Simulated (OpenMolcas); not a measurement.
Pa⁴⁺: multiconfigurational calculation

Pa⁴⁺, among 8 point charges of −2 e at 3.2 Å, square antiprism (D4d), axial distortion 1.07, whose field is part of the energies. Computed at this level: state-averaged CASSCF, active space 1 electron in the shell 5f, basis ANO-RCC-VDZP, DKH2 scalar Hamiltonian, spin-orbit coupling by RASSI with atomic mean-field integrals (OpenMolcas).

**Summary**

- outcome: converged
- energy of the lowest spin-free term: −27186.01635 hartree
- energy of the lowest spin-orbit level: −27186.03212 hartree
- largest spread among components of a term: 0.0 cm⁻¹
- hardware: 1 CPU thread, shared host
- wall time: 4.3 s

**Remarks**

Caveats: point charges have no covalency.

**Input file**
```
&GATEWAY
Coord
1

Pa 0.0 0.0 0.0
Basis=ANO-RCC-VDZP
Group=NoSym
NoMove
AngMom=0.0 0.0 0.0
AMFI
XField
8 Angstrom 0
2.593480 1.074255 1.536176 -2.000000
-1.074255 2.593480 1.536176 -2.000000
-2.593480 -1.074255 1.536176 -2.000000
1.074255 -2.593480 1.536176 -2.000000
2.593480 -1.074255 -1.536176 -2.000000
1.074255 2.593480 -1.536176 -2.000000
-2.593480 1.074255 -1.536176 -2.000000
-1.074255 -2.593480 -1.536176 -2.000000
&SEWARD
&RASSCF
FileOrb=start.orb
Symmetry=1
Spin=2
nActEl=1 0 0
Inactive=43
Ras2=7
CIRoot=7 7 1
SDav=7
CIMx=300
Iter=120 100
PrWF=0.3
OrbListing=Nothing
MaxOrb=0
>>> COPY $Project.JobIph JOB001
&RASSI
NrOfJobIphs=1 7
1 2 3 4 5 6 7
IphNames
JOB001
EJob
SpinOrbit
DIPRint=1.0
SOCoupling=1000.0
Subsets=2
Property=9
'ANGMOM' 1 'ANGMOM' 2 'ANGMOM' 3 'MLTPL  1' 1 'MLTPL  1' 2 'MLTPL  1' 3
'AMFI' 1 'AMFI' 2 'AMFI' 3
SOProperty=3
'ANGMOM' 1 'ANGMOM' 2 'ANGMOM' 3
```

The file start.orb holds starting orbitals from an earlier step. A driver script formed the levels outside the program, from RASSI's spin-orbit matrix and the active-space energies, averaged over the components of each term or state.

Run as:
```bash
OMP_NUM_THREADS=1 MOLCAS_MEM=2252 MOLCAS_PROJECT=a pymolcas a.inp > a.log  # once for each step of the input, in one work folder
```

**The program's output (extracts)**
```
--- SEWARD ---
Basis set label: PA.ANO-RCC...8S7P5D3F1G.

      Electronic valence basis set:
      ------------------
      Associated Effective Charge  91.000000 au
      Associated Actual Charge     91.000000 au
      Nuclear Model: Point charge

      Shell  nPrim  nBasis  Cartesian Spherical Contaminant
         s      27       8        X
         p      24       7        X
         d      18       5                 X
         f      14       3                 X
         g       6       1                 X
                  Relativistic Douglas-Kroll-Hess integrals:
                    - DKH order of Hamiltonian: 2
                    - DKH order of Properties : 0
                  Atomic mean-field integrals
--- RASSCF ---
Wave function specifications:
      -----------------------------

      Number of closed shell electrons          86
      Number of electrons in active shells       1
      Max number of holes in RAS1 space          0
      Max nr of electrons in RAS3 space          0
      Number of inactive orbitals               43
      Number of active orbitals                  7
      Number of secondary orbitals              34
      Spin quantum number                      0.5
      State symmetry                             1
Orbital specifications:
      -----------------------

      Symmetry species                           1
                                                 a
      Frozen orbitals                            0
      Inactive orbitals                         43
      Active orbitals                            7
      RAS1 orbitals                              0
      RAS2 orbitals                              7
      RAS3 orbitals                              0
      Secondary orbitals                        34
      Deleted orbitals                           0
      Number of basis functions                 84
      Number of CSFs                             7
      Number of root(s) required                 7
      Iter CI   SX   CI       RASSCF       Energy    max ROT     max BLB   max BLB  Level Ln srch  Step   QN
          iter iter root      energy       change     param      element    value   shift minimum  type update
 Nr of preliminary CI iterations:   1
      Total energies have been shifted. Add               -27000.00 au
        1   1    7    0  -185.91828003    0.00E+00   1.33E-01*  41  53 1  2.22E-01*  0.40   0.00    SX    NO
        2   1    6    0  -186.00727379   -8.90E-02*  9.69E-03   37  66 1  4.94E-02*  0.50   0.00    SX    NO
        3   1    6    0  -186.01096979   -3.70E-03*  4.02E-03   41  53 1  1.67E-02*  0.49   0.00    SX    NO
        4   1    5    0  -186.01125499   -2.85E-04*  1.24E-03   41  53 1  5.13E-03*  0.49   0.00    SX    NO
        5   1    5    0  -186.01128482   -2.98E-05*  6.10E-04   41  53 1  1.85E-03*  0.49   1.49    LS   YES
        6   1    5    0  -186.01128848   -3.66E-06* -3.45E-04   38  67 1 -6.40E-04*  0.49   1.00    QN   YES
        7   1    4    0  -186.01128910   -6.24E-07* -2.35E-04   43  47 1 -2.05E-04*  0.49   1.04    QN   YES
        8   1    4    0  -186.01128917   -6.71E-08* -1.53E-04   43  47 1 -8.21E-05   0.49   1.65    LS   YES
        9   1    4    0  -186.01128918   -1.26E-08*  6.34E-05   37  66 1  4.23E-05   0.49   1.02    QN   YES
       10   1    4    0  -186.01128919   -4.50E-09   5.49E-05   37  66 1  9.38E-06   0.49   1.54    QN   YES
      Convergence after 10 iterations
       11   1    4    0  -186.01128919   -9.02E-10   5.49E-05   43  47 1  5.12E-06   0.49   1.54    QN   YES
      Natural orbitals and occupation numbers for root  1
      sym 1:  -0.000000   0.000000  -0.000000   1.000000   0.000000  -0.000000   0.000000
      Natural orbitals and occupation numbers for root  2
      sym 1:  -0.000000  -0.000000   0.000000  -0.000000   1.000000   0.000000   0.000000
      Natural orbitals and occupation numbers for root  3
      sym 1:   0.000000  -0.000000   1.000000   0.000000   0.000000  -0.000000  -0.000000
::    RASSCF root number  1 Total energy: -27186.01635359
::    RASSCF root number  2 Total energy: -27186.01491172
::    RASSCF root number  3 Total energy: -27186.01491172
::    RASSCF root number  4 Total energy: -27186.01022688
::    RASSCF root number  5 Total energy: -27186.01022688
::    RASSCF root number  6 Total energy: -27186.00619678
::    RASSCF root number  7 Total energy: -27186.00619678
--- RASSI ---
SPIN-FREE ENERGIES:
  (Shifted by EMIN (a.u.) =     -27186.0163535898)

 SF State       Relative EMIN(au)   Rel lowest level(eV)    D:o, cm**(-1)      L_eff

     1             0.0000000000        0.0000000000              0.0000         3.0
     2             0.0014418742        0.0392353963            316.4548         3.0
     3             0.0014418742        0.0392353963            316.4548         3.0
     4             0.0061267103        0.1667162806           1344.6575         3.0
     5             0.0061267121        0.1667163298           1344.6579         3.0
     6             0.0101568147        0.2763810071           2229.1632         3.0
     7             0.0101568147        0.2763810071           2229.1632         3.0
     Dipole printing threshold changed to   1.00000000E+00

++ Dipole transition strengths (spin-free states):
   -----------------------------------------------
     for osc. strength at least  1.00000000E+00

  ( Max oscillator strength is only    1.0753307630119904E-007 )
--
Eigenvalues of complex Hamiltonian:
   -----------------------------------
  (Shifted by EMIN (a.u.) =     -27186.0163535898)

 SO State       Relative EMIN(au)   Rel lowest level(eV)    D:o, cm**(-1)     J-value

     1            -0.0157634802        0.0000000000              0.0000         2.5
     2            -0.0157634802        0.0000000000              0.0000         2.5
     3            -0.0120319118        0.1015411489            818.9846         2.1
     4            -0.0120319118        0.1015411489            818.9846         2.1
     5            -0.0072645333        0.2312681246           1865.3032         1.2
     6            -0.0072645333        0.2312681246           1865.3032         1.2
     7             0.0130544090        0.7841747124           6324.7956         3.5
     8             0.0130544090        0.7841747124           6324.7956         3.5
     9             0.0153969571        0.8479186950           6838.9255         3.2
    10             0.0153969571        0.8479186950           6838.9255         3.2
    11             0.0193164993        0.9545748711           7699.1656         2.6
    12             0.0193164993        0.9545748711           7699.1656         2.6
    13             0.0227428600        1.0478108943           8451.1648         1.4
    14             0.0227428600        1.0478108943           8451.1648         1.4
Weights of the five most important spin-orbit-free states for each spin-orbit state.

 SO State  Total energy (au)           Spin-free states, spin, and weights
 -------------------------------------------------------------------------------------------------------
    1        -0.015763       1 0.5  0.4530    2 0.5  0.2735    3 0.5  0.2735    6 0.5  0.0000    7 0.5  0.0000
    2        -0.015763       1 0.5  0.4530    2 0.5  0.2735    3 0.5  0.2735    6 0.5  0.0000    7 0.5  0.0000
    3        -0.012032       4 0.5  0.3213    5 0.5  0.3213    3 0.5  0.1787    2 0.5  0.1787    7 0.5  0.0000
    4        -0.012032       4 0.5  0.3213    5 0.5  0.3213    3 0.5  0.1787    2 0.5  0.1787    7 0.5  0.0000
    5        -0.007265       6 0.5  0.4090    7 0.5  0.4090    5 0.5  0.0910    4 0.5  0.0910    2 0.5  0.0000
    6        -0.007265       6 0.5  0.4090    7 0.5  0.4090    5 0.5  0.0910    4 0.5  0.0910    2 0.5  0.0000
    7         0.013054       1 0.5  0.5470    2 0.5  0.2265    3 0.5  0.2265    6 0.5  0.0000    7 0.5  0.0000
    8         0.013054       1 0.5  0.5470    2 0.5  0.2265    3 0.5  0.2265    6 0.5  0.0000    7 0.5  0.0000
    9         0.015397       3 0.5  0.3213    2 0.5  0.3213    4 0.5  0.1787    5 0.5  0.1787    6 0.5  0.0000
   10         0.015397       3 0.5  0.3213    2 0.5  0.3213    4 0.5  0.1787    5 0.5  0.1787    6 0.5  0.0000
   11         0.019316       5 0.5  0.4090    4 0.5  0.4090    6 0.5  0.0910    7 0.5  0.0910    2 0.5  0.0000
   12         0.019316       5 0.5  0.4090    4 0.5  0.4090    7 0.5  0.0910    6 0.5  0.0910    2 0.5  0.0000
```

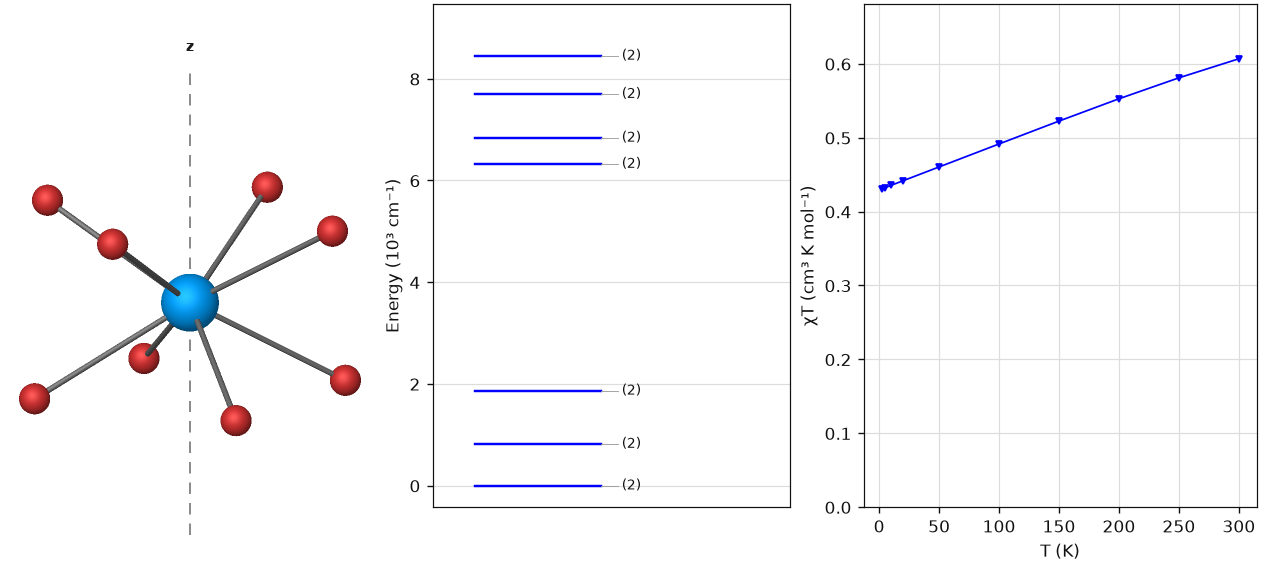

**Figure 1.** Pa⁴⁺ (5f) among 8 point charges of −2 e at 3.2 Å, arranged as: square antiprism (D4d), axial distortion 1.07, with its levels and susceptibility. Labels give the representation in O, Td, D4 or D3 as the site allows (double group for half-integer spin) where it could be assigned and, in brackets, the degeneracy; spin-free states, where drawn, share the zero of the spin-orbit levels. Powder susceptibility by Van Vleck's formula. The ground level is a Kramers doublet, 100 % from states of spin multiplicity 2, effective J = 2.50, with |mJ| = 1/2 the largest share (100 %). Its principal g values are 0.91, 2.54 and 2.54, easy-plane. The next level lies at 819 cm⁻¹. The lowest J multiplet spreads over 1,870 cm⁻¹. χT is 0.431 cm³ K mol⁻¹ at 2 K and 0.607 at 300 K, an effective moment of 2.20 μB.
